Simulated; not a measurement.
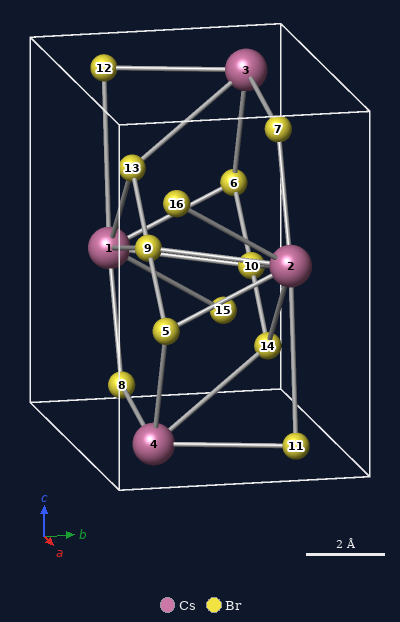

Figure 1. The structure as given in the input (ball-and-stick view of the cell of the calculation, seen slightly off an axis; atoms are numbered from 1 in the order of the input). An atom can appear more than once, as a periodic image.

## Geometry relaxation, with input and output: CsBr₃ (part 1 of 3)

System: CsBr₃ (16 atoms in the cell).
Method: DFT, PBE, plane waves, PAW, no spin polarisation.

The structure derives from a Materials Project entry. Figures and captions count atoms from 1; the log counts them from 0 in places.

## The input
```yaml
crystal:
  lattice:
    - [10.0564003, 0.0, 0.0]
    - [0.0, 6.63864061, 0.0]
    - [0.0, 0.0, 9.68422586]
  atoms:
    - { symbol: Cs, position: [0.18474431, 0.25, 0.45841663] }
    - { symbol: Cs, position: [0.81525569, 0.75, 0.54158337] }
    - { symbol: Cs, position: [0.31525569, 0.75, 0.95841663] }
    - { symbol: Cs, position: [0.68474431, 0.25, 0.04158337] }
    - { symbol: Br, position: [0.82374583, 0.25, 0.38332789] }
    - { symbol: Br, position: [0.17625417, 0.75, 0.61667211] }
    - { symbol: Br, position: [0.67625417, 0.75, 0.88332789] }
    - { symbol: Br, position: [0.32374583, 0.25, 0.11667211] }
    - { symbol: Br, position: [0.62486648, 0.25, 0.5631104] }
    - { symbol: Br, position: [0.37513352, 0.75, 0.4368896] }
    - { symbol: Br, position: [0.87513352, 0.75, 0.0631104] }
    - { symbol: Br, position: [0.12486648, 0.25, 0.9368896] }
    - { symbol: Br, position: [0.4419954, 0.25, 0.73859377] }
    - { symbol: Br, position: [0.5580046, 0.75, 0.26140623] }
    - { symbol: Br, position: [0.0580046, 0.75, 0.23859377] }
    - { symbol: Br, position: [0.9419954, 0.25, 0.76140623] }
kpoints:
  mp_grid: { grid: [4, 4, 4] }
hamiltonian:
  xc: pbe
scf:
  occupations: { method: fermi_dirac, width: 0.02 }
relax:
  f_tol: 0.005
  cell: {}
```

## The program's output
```
Engine: dft, x86_64-unknown-linux-gnu
Pseudopotentials: kind: paw
Pseudopotential: Cs, paw, valence charge 9, recommended cutoff 420 eV (normal), Cs.paw
Pseudopotential: Br, paw, valence charge 7, recommended cutoff 420 eV (normal), Br.paw
Functional definition: PBE
  parameter kappa = 0.804
  parameter beta = 0.06672455060314922
  exchange = pbe_x(kappa = kappa, mu = beta*pi^2/3)
  correlation = pbe_c(beta = beta)
Crystal: 16 atoms, lattice volume = 646.527 Å³
Basis set: ecut = 420 eV, 12603 PW (Γ), exchange–correlation on 144×90×144 points (8 copies of the dense FFT grid, shifted against one another)
Bands: 76, of which v1, the nominal top of the filled ones, is band 60 counted from 1 (59 counted from 0)
Symmetry: 8 space group operations
Space group: Pnma (ITA 62), of the structure as read, at distance tolerance 8.6e-5 Å
k-points: 27 of 64
Non-local potential: Cs, projectors of the file, l = 0: 3, l = 1: 2, l = 2: 2, l = 3: 2
Non-local potential: Br, projectors of the file, l = 0: 2, l = 1: 2, l = 2: 2
PAW form: soft (Blöchl's): semilocal exchange-correlation on the pseudo side does not see the compensation charge
PAW one-centre angular grid: Cs, 194 points (default); XC on 64 Gauss nodes
PAW one-centre angular grid: Br, 110 points (default); XC on 64 Gauss nodes
Initial density: superposition of atomic densities (neutral atoms: chi_scale 0, normalization atom), corrected by the library's trained network
Initial wavefunctions: pseudopotential atomic-orbital guess
Functional: x = pbe(κ = 0.804, μ = 0.2195149727645171), c = pbe(β = 0.06672455060314922)
SCF iter   1: F=—  HF=-56097.013051 eV  |F-HF|=—  |Δ(HF+E_count)|=         —  Δρ=1.26e-3  dr2=1.43e-2  ethr=1.77e-3  ⟨swp⟩=9.2  Hψ=10839  notcnv=0  defer=57
preconditioner: auto → Resta (q_TF=auto, 2.061 Å⁻¹)  ε∞=3.1  [insulator: Δε(μ)=2.225 eV  Ē_g=10.652 eV  σ=0.020 eV  W_gap=1.00  n_scr=96 (ndim 8)  ℏωp=15.5 eV  f_vac=0.048  D(μ)=0.00/eV (n_scr^D=0)  ε∞_Penn≈3.1]
SCF iter   2: F=—  HF=-56097.023927 eV  |F-HF|=—  |Δ(HF+E_count)|=   1.09e-2  Δρ=4.62e-4  dr2=1.22e-3  ethr=1.19e-5  ⟨swp⟩=3.0  Hψ=4663  notcnv=0  defer=320
SCF iter   3: F=—  HF=-56097.024547 eV  |F-HF|=—  |Δ(HF+E_count)|=   6.19e-4  Δρ=2.04e-4  dr2=2.24e-4  ethr=1.02e-6  ⟨swp⟩=2.0  Hψ=2811  notcnv=0  defer=320
SCF iter   4: F=—  HF=-56097.024746 eV  |F-HF|=—  |Δ(HF+E_count)|=   1.99e-4  Δρ=5.33e-5  dr2=2.60e-5  ethr=1.87e-7  ⟨swp⟩=2.3  Hψ=3265  notcnv=0  defer=320
SCF iter   5: F=—  HF=-56097.024972 eV  |F-HF|=—  |Δ(HF+E_count)|=   2.26e-4  Δρ=1.33e-5  dr2=2.03e-6  ethr=2.17e-8  ⟨swp⟩=2.0  Hψ=2978  notcnv=0  defer=320
SCF iter   6: F=-56097.024976 eV  HF=-56097.024976 eV  |F-HF|=1.72e-7  |Δ(HF+E_count)|=   3.66e-6  Δρ=3.10e-6  dr2=8.94e-8  ethr=8.33e-11  ⟨swp⟩=4.4  Hψ=9098  notcnv=0
SCF 1 converged in 6 iterations: F = -56097.024976 eV  dr2 = 8.94e-8
  greatest PAW one-centre occupation: 0.930 electrons in one spin orbital (limit 2), on the Br atom at site 11 (counted from 0), in its partial waves of l = 0
relax step   1: F+E_penalty+E_count = -56097.02497605 eV  Δ(F+E_penalty+E_count) = +0.000e0 eV  max|allowed force component| = 6.659e-2 eV/Å  Δτ_max = 0.0000 Å  P = +0.694 GPa  Ω = 646.527 Å³  (6 SCF iters, dr2 threshold 1.00e-7 eV, accepted)
Crystal: 16 atoms, lattice volume = 666.793 Å³
Basis set: ecut = 420 eV, 13039 PW (Γ), exchange–correlation on 144×90×144 points (8 copies of the dense FFT grid, shifted against one another)
Initial density: handed on by an earlier stage of this run
Initial wavefunctions: those handed on with the density
iter 1 solved again at ethr=3.45e-5 eV; its pass at ethr=3.10e-3 eV (dr2=4.14e-2 eV) is discarded
SCF iter   1: F=—  HF=-56097.100211 eV  |F-HF|=—  |Δ(HF+E_count)|=         —  Δρ=1.74e-3  dr2=4.15e-2  ethr=3.45e-5  ⟨swp⟩=5.7  Hψ=11337  notcnv=0
preconditioner: auto → Resta (q_TF=auto, 2.050 Å⁻¹)  ε∞=3.1  [insulator: Δε(μ)=2.181 eV  Ē_g=10.596 eV  σ=0.020 eV  W_gap=1.00  n_scr=96 (ndim 8)  ℏωp=15.2 eV  f_vac=0.056  D(μ)=0.00/eV (n_scr^D=0)  ε∞_Penn≈3.1]
SCF iter   2: F=—  HF=-56097.088677 eV  |F-HF|=—  |Δ(HF+E_count)|=   1.15e-2  Δρ=8.38e-4  dr2=6.66e-3  ethr=3.45e-5  ⟨swp⟩=4.1  Hψ=3586  notcnv=0  defer=13
SCF iter   3: F=—  HF=-56097.086443 eV  |F-HF|=—  |Δ(HF+E_count)|=   2.23e-3  Δρ=2.85e-4  dr2=1.16e-3  ethr=5.55e-6  ⟨swp⟩=3.0  Hψ=3720  notcnv=0  defer=12
SCF iter   4: F=—  HF=-56097.086331 eV  |F-HF|=—  |Δ(HF+E_count)|=   1.12e-4  Δρ=1.02e-4  dr2=1.43e-4  ethr=9.68e-7  ⟨swp⟩=2.6  Hψ=3387  notcnv=0  defer=12
SCF iter   5: F=—  HF=-56097.086323 eV  |F-HF|=—  |Δ(HF+E_count)|=   8.10e-6  Δρ=3.63e-5  dr2=1.20e-5  ethr=1.19e-7  ⟨swp⟩=3.0  Hψ=3698  notcnv=0  defer=12
SCF iter   6: F=-56097.086327 eV  HF=-56097.086326 eV  |F-HF|=6.18e-7  |Δ(HF+E_count)|=   3.50e-6  Δρ=1.11e-5  dr2=1.15e-6  ethr=1.13e-9  ⟨swp⟩=4.0  Hψ=8667  notcnv=0
SCF 2 converged in 6 iterations: F = -56097.086327 eV  dr2 = 1.15e-6
relax step   2: F+E_penalty+E_count = -56097.08632689 eV  Δ(F+E_penalty+E_count) = -6.135e-2 eV  max|allowed force component| = 1.755e-2 eV/Å  Δτ_max = 0.0240 Å  P = +0.299 GPa  Ω = 666.793 Å³  energy of the carried Pulay correction = -7.630e-4 eV  (6 SCF iters, dr2 threshold 1.35e-6 eV, accepted)
Crystal: 16 atoms, lattice volume = 693.226 Å³
Basis set: ecut = 420 eV, 13569 PW (Γ), exchange–correlation on 144×90×144 points (8 copies of the dense FFT grid, shifted against one another)
iter 1 solved again at ethr=6.47e-5 eV; its pass at ethr=3.10e-3 eV (dr2=7.76e-2 eV) is discarded
SCF iter   1: F=—  HF=-56097.144461 eV  |F-HF|=—  |Δ(HF+E_count)|=         —  Δρ=2.61e-3  dr2=7.80e-2  ethr=6.47e-5  ⟨swp⟩=5.7  Hψ=11560  notcnv=0  defer=2
preconditioner: auto → Resta (q_TF=auto, 2.037 Å⁻¹)  ε∞=3.0  [insulator: Δε(μ)=2.209 eV  Ē_g=10.548 eV  σ=0.020 eV  W_gap=1.00  n_scr=96 (ndim 8)  ℏωp=14.9 eV  f_vac=0.068  D(μ)=0.00/eV (n_scr^D=0)  ε∞_Penn≈3.0]
SCF iter   2: F=—  HF=-56097.122629 eV  |F-HF|=—  |Δ(HF+E_count)|=   2.18e-2  Δρ=1.25e-3  dr2=1.28e-2  ethr=6.47e-5  ⟨swp⟩=4.0  Hψ=3641  notcnv=0  defer=12
SCF iter   3: F=—  HF=-56097.118574 eV  |F-HF|=—  |Δ(HF+E_count)|=   4.05e-3  Δρ=3.79e-4  dr2=1.93e-3  ethr=1.06e-5  ⟨swp⟩=4.1  Hψ=3931  notcnv=0  defer=12
SCF iter   4: F=—  HF=-56097.118245 eV  |F-HF|=—  |Δ(HF+E_count)|=   3.29e-4  Δρ=1.44e-4  dr2=2.86e-4  ethr=1.61e-6  ⟨swp⟩=2.8  Hψ=3429  notcnv=0  defer=12
SCF iter   5: F=—  HF=-56097.118363 eV  |F-HF|=—  |Δ(HF+E_count)|=   1.18e-4  Δρ=4.91e-5  dr2=2.30e-5  ethr=2.39e-7  ⟨swp⟩=2.9  Hψ=3674  notcnv=0  defer=12
SCF iter   6: F=—  HF=-56097.118369 eV  |F-HF|=—  |Δ(HF+E_count)|=   6.11e-6  Δρ=1.60e-5  dr2=2.62e-6  ethr=1.91e-8  ⟨swp⟩=2.0  Hψ=2914  notcnv=0  defer=12
SCF iter   7: F=-56097.118371 eV  HF=-56097.118371 eV  |F-HF|=1.42e-7  |Δ(HF+E_count)|=   1.53e-6  Δρ=2.76e-6  dr2=9.03e-8  ethr=3.05e-10  ⟨swp⟩=5.0  Hψ=8312  notcnv=0
SCF 3 converged in 7 iterations: F = -56097.118371 eV  dr2 = 9.03e-8
relax step   3: F+E_penalty+E_count = -56097.11837076 eV  Δ(F+E_penalty+E_count) = -3.204e-2 eV  max|allowed force component| = 9.643e-3 eV/Å  Δτ_max = 0.0467 Å  P = +0.042 GPa  Ω = 693.226 Å³  energy of the carried Pulay correction = -1.724e-3 eV  (7 SCF iters, dr2 threshold 3.66e-7 eV, accepted)
Crystal: 16 atoms, lattice volume = 699.272 Å³
Basis set: ecut = 420 eV, 13685 PW (Γ), exchange–correlation on 144×90×144 points (8 copies of the dense FFT grid, shifted against one another)
iter 1 solved again at ethr=1.16e-5 eV; its pass at ethr=3.10e-3 eV (dr2=1.39e-2 eV) is discarded
SCF iter   1: F=—  HF=-56097.126034 eV  |F-HF|=—  |Δ(HF+E_count)|=         —  Δρ=1.34e-3  dr2=1.47e-2  ethr=1.16e-5  ⟨swp⟩=5.7  Hψ=9457  notcnv=0  defer=2
preconditioner: auto → Resta (q_TF=auto, 2.034 Å⁻¹)  ε∞=3.0  [insulator: Δε(μ)=2.226 eV  Ē_g=10.522 eV  σ=0.020 eV  W_gap=1.00  n_scr=104 (ndim 8)  ℏωp=14.9 eV  f_vac=0.069  D(μ)=0.00/eV (n_scr^D=0)  ε∞_Penn≈3.0]
SCF iter   2: F=—  HF=-56097.121785 eV  |F-HF|=—  |Δ(HF+E_count)|=   4.25e-3  Δρ=6.67e-4  dr2=2.27e-3  ethr=1.16e-5  ⟨swp⟩=2.0  Hψ=3197  notcnv=0
SCF iter   3: F=—  HF=-56097.121007 eV  |F-HF|=—  |Δ(HF+E_count)|=   7.78e-4  Δρ=1.71e-4  dr2=2.93e-4  ethr=1.89e-6  ⟨swp⟩=2.7  Hψ=3474  notcnv=0
SCF iter   4: F=—  HF=-56097.121322 eV  |F-HF|=—  |Δ(HF+E_count)|=   3.14e-4  Δρ=5.37e-5  dr2=2.93e-5  ethr=2.44e-7  ⟨swp⟩=2.9  Hψ=3388  notcnv=0
SCF iter   5: F=—  HF=-56097.121393 eV  |F-HF|=—  |Δ(HF+E_count)|=   7.17e-5  Δρ=1.58e-5  dr2=2.55e-6  ethr=2.44e-8  ⟨swp⟩=2.1  Hψ=3570  notcnv=0
SCF iter   6: F=—  HF=-56097.121271 eV  |F-HF|=—  |Δ(HF+E_count)|=   1.22e-4  Δρ=5.40e-6  dr2=3.44e-7  ethr=2.12e-9  ⟨swp⟩=2.1  Hψ=2962  notcnv=0
SCF iter   7: F=-56097.121271 eV  HF=-56097.121271 eV  |F-HF|=1.16e-8  |Δ(HF+E_count)|=   1.52e-7  Δρ=1.04e-6  dr2=9.68e-9  ethr=1.82e-11  ⟨swp⟩=3.9  Hψ=8975  notcnv=0
SCF 4 converged in 7 iterations: F = -56097.121271 eV  dr2 = 9.68e-9
relax step   4: F+E_penalty+E_count = -56097.12127119 eV  Δ(F+E_penalty+E_count) = -2.900e-3 eV  max|allowed force component| = 6.754e-3 eV/Å  Δτ_max = 0.0200 Å  P = -0.009 GPa  Ω = 699.272 Å³  energy of the carried Pulay correction = -1.938e-3 eV  (7 SCF iters, dr2 threshold 2.19e-8 eV, accepted)
Crystal: 16 atoms, lattice volume = 697.986 Å³
Basis set: ecut = 420 eV, 13645 PW (Γ), exchange–correlation on 144×90×144 points (8 copies of the dense FFT grid, shifted against one another)
iter 1 solved again at ethr=5.40e-5 eV; its pass at ethr=3.10e-3 eV (dr2=6.47e-2 eV) is discarded
SCF iter   1: F=—  HF=-56097.118541 eV  |F-HF|=—  |Δ(HF+E_count)|=         —  Δρ=2.39e-3  dr2=6.56e-2  ethr=5.40e-5  ⟨swp⟩=5.3  Hψ=10820  notcnv=0
preconditioner: auto → Resta (q_TF=auto, 2.034 Å⁻¹)  ε∞=3.0  [insulator: Δε(μ)=2.306 eV  Ē_g=10.552 eV  σ=0.020 eV  W_gap=1.00  n_scr=104 (ndim 8)  ℏωp=14.9 eV  f_vac=0.072  D(μ)=0.00/eV (n_scr^D=0)  ε∞_Penn≈3.0]
SCF iter   2: F=—  HF=-56097.101726 eV  |F-HF|=—  |Δ(HF+E_count)|=   1.68e-2  Δρ=1.12e-3  dr2=5.97e-3  ethr=5.40e-5  ⟨swp⟩=2.9  Hψ=3150  notcnv=0  defer=12
SCF iter   3: F=—  HF=-56097.100378 eV  |F-HF|=—  |Δ(HF+E_count)|=   1.35e-3  Δρ=4.50e-4  dr2=1.10e-3  ethr=4.97e-6  ⟨swp⟩=2.7  Hψ=3802  notcnv=0  defer=12
SCF iter   4: F=—  HF=-56097.100313 eV  |F-HF|=—  |Δ(HF+E_count)|=   6.56e-5  Δρ=7.25e-5  dr2=4.95e-5  ethr=9.14e-7  ⟨swp⟩=2.0  Hψ=3552  notcnv=0  defer=12
SCF iter   5: F=—  HF=-56097.100632 eV  |F-HF|=—  |Δ(HF+E_count)|=   3.19e-4  Δρ=1.90e-5  dr2=3.11e-6  ethr=4.12e-8  ⟨swp⟩=2.5  Hψ=3372  notcnv=0  defer=12
SCF iter   6: F=—  HF=-56097.100512 eV  |F-HF|=—  |Δ(HF+E_count)|=   1.20e-4  Δρ=5.23e-6  dr2=3.05e-7  ethr=2.59e-9  ⟨swp⟩=2.0  Hψ=3253  notcnv=0  defer=12
SCF iter   7: F=—  HF=-56097.100512 eV  |F-HF|=—  |Δ(HF+E_count)|=   1.45e-7  Δρ=1.66e-6  dr2=2.89e-8  ethr=2.55e-10  ⟨swp⟩=2.0  Hψ=3375  notcnv=0  defer=12
SCF iter   8: F=-56097.100512 eV  HF=-56097.100512 eV  |F-HF|=1.96e-9  |Δ(HF+E_count)|=   1.25e-8  Δρ=4.01e-7  dr2=1.86e-9  ethr=2.38e-12  ⟨swp⟩=5.0  Hψ=8509  notcnv=0
SCF 5 converged in 8 iterations: F = -56097.100512 eV  dr2 = 1.86e-9
  greatest PAW one-centre occupation: 0.931 electrons in one spin orbital (limit 2), on the Br atom at site 11 (counted from 0), in its partial waves of l = 0
relax step   5: F+E_penalty+E_count = -56097.10051236 eV  Δ(F+E_penalty+E_count) = +2.076e-2 eV  max|allowed force component| = 1.634e-1 eV/Å  Δτ_max = 0.0348 Å  P = +0.260 GPa  Ω = 697.986 Å³  energy of the carried Pulay correction = -1.893e-3 eV  (8 SCF iters, dr2 threshold 2.85e-9 eV, rejected (line search))
Crystal: 16 atoms, lattice volume = 700.183 Å³
Basis set: ecut = 420 eV, 13689 PW (Γ), exchange–correlation on 144×90×144 points (8 copies of the dense FFT grid, shifted against one another)
iter 1 solved again at ethr=3.11e-5 eV; its pass at ethr=3.10e-3 eV (dr2=3.74e-2 eV) is discarded
```

Time and hardware: the PBE relaxation behind this (16 atoms in its input) needed 22 s on one NVIDIA H100 GPU, with 2 threads of AMD EPYC 7R13 (Zen 3). The host was shared with other jobs. The program was a development build.
